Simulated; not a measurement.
## Be (P6_3/mmc, 2 atoms in the cell): stress along the axis against strain, fitted and tested on a withheld row

System: Be (P6_3/mmc, 2 atoms in the cell), 2 Be in the cell. From the study “Be (P6_3/mmc, 2 atoms in the cell) under uniaxial strain along c”.

Method: DFT LDA, scalar-relativistic, plane waves, PAW; PAW set soft_1. Settings shared by all rows: cutoff 420 eV. The PAW files were made for PBE; the program adapts parts of them to the functional of the run, but their partial waves stay those of PBE, an approximation that was not tested in this session. Only the zone centre was solved, so an instability at another wavevector cannot show here.

Stress is positive in compression; energies are extrapolated to zero smearing, and E0 is that at rest; the edges not held and the atoms are relaxed in each cell; all runs use 24×24×12 k points and Methfessel-Paxton smearing of 0.2 eV.

Computed values, one withheld:

```csv
strain (%),stress along the axis (GPa)
-4,17.19
-3,?
-2,8.34
-1,4.09
0,0.01
1,-3.93
2,-7.65
3,-11.15
4,-14.44
```

Q: What stress along the axis should the row at strain = -3 % hold? Fit a suitable law to the other rows.

**Law.** Hooke's law makes the stress proportional to the strain at first, and higher-order elasticity bends the line, so a cubic is fitted; stress is positive in compression. In symbols, σ = c0 + c1 x + c2 x² + c3 x³, x in %, with stress along the axis in GPa.

**Fit.** Least squares on 8 rows gives c0 = 0.0010139, c1 = -4.0106, c2 = 0.08602 and c3 = 0.0035792.

```csv
strain (%),computed,fit,computed − fit
-4,17.19,17.191,-0.001
-2,8.34,8.338,0.002
-1,4.09,4.094,-0.004
0,0.01,0.001,0.009
1,-3.93,-3.920,-0.010
2,-7.65,-7.647,-0.003
3,-11.15,-11.160,0.010
4,-14.44,-14.436,-0.004
```

The slope at zero strain gives a Young’s modulus of −100 c1 = 401 GPa along c.

**Prediction.** At strain = -3 % the law predicts 12.710 GPa. The computed value is 12.73 GPa, 0.020 above the prediction (0.2 % of it). The row lies between fitted rows, so this is an interpolation. The miss is 3.1 times the rms residual of the fit, 0.006.

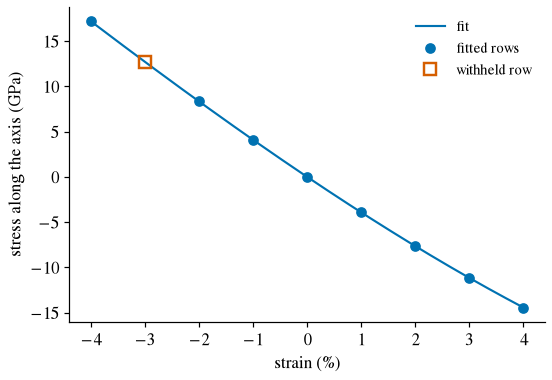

The rows, the fitted law and the withheld row.

Measured cost of this study's runs, whether or not they are used above (LDA, Be, 2 atoms, cutoff 420 eV), all on 4 threads of Arm Neoverse V2, shared host:

| run | k-mesh | runs | wall time |
| --- | --- | --- | --- |
| cell relaxation | 9×9×6 | 1 | 0.68 s |
| cell relaxation | 21×21×12 | 1 | 2.2 s |
| cell relaxation | 24×24×12 | 9 | 2.7 to 6.9 s each |
| DFPT phonons | 24×24×12 | 9 | 4.7 to 5.2 s each |

[Logs are printed without paths, hosts, clocks, repeated set-up lines and the standing remarks that a program may print on its own settings, such as how far it seeks lower states.]

[Hosts, paths, dates, database ids (printed as entryN), source tags and the programs' standing remarks are cut or masked in the printed files.]
